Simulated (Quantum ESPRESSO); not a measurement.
# Bands of BeTe along high-symmetry lines

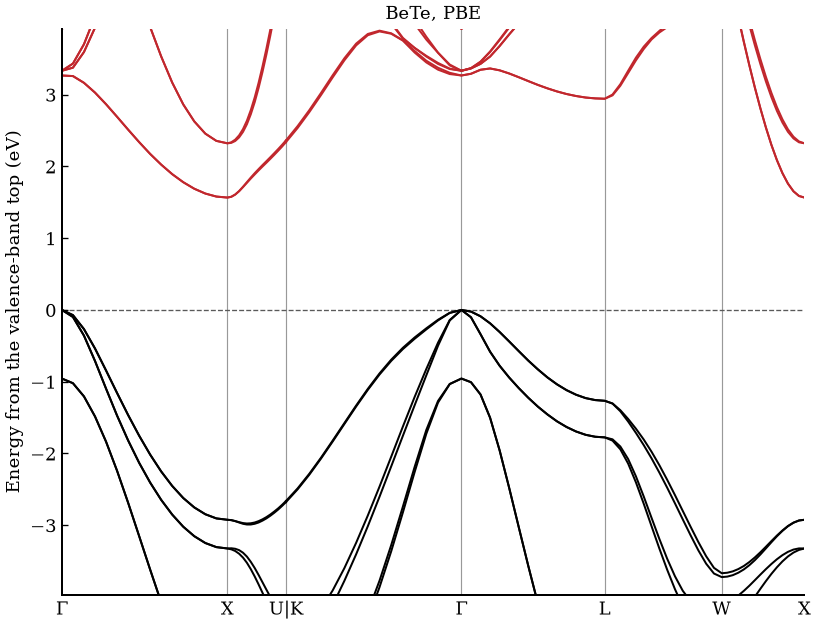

BeTe in the cubic space group F4̄3m; a = 5.540 Å. These bands were taken from a PBE calculation with spin–orbit coupling by Quantum ESPRESSO (a plane-wave cutoff of 1197 eV and 8 × 8 × 8 k-points). Zero is the top of the valence band.

Along this path the valence-band top lies at Γ and the conduction-band bottom at X. That makes an indirect gap of 1.57 eV. Vertical transitions start at 3.27 eV, at Γ. Gaps from PBE tend to fall short of measured ones, often by a third or more.

```
point  highest filled (eV)  lowest empty (eV)  difference (eV)
    Γ                 0.00               3.27             3.27
    X                −2.92               1.57             4.49
    U                −2.66               2.34             5.00
    K                −2.66               2.34             5.00
    L                −1.27               2.94             4.21
    W                −3.67               4.99             8.66
```

Some of these levels lie outside the frame of the plot.

Measured cost of this study's runs, whether or not they are used above (Quantum ESPRESSO's pw.x, PBE, spin-orbit, BeTe, 2 atoms, cutoff 1197.3 eV), all on 4 MPI ranks of Arm Neoverse V2, shared host:

| run | k-mesh | wall time |
| --- | --- | --- |
| SCF | 8×8×8 | 31 s |
| bands at fixed density | – | 72 s |

Each time is that of one step. Some steps read the files of earlier runs, which need not all be listed here.

[This study's Quantum ESPRESSO runs used version 7.5.]
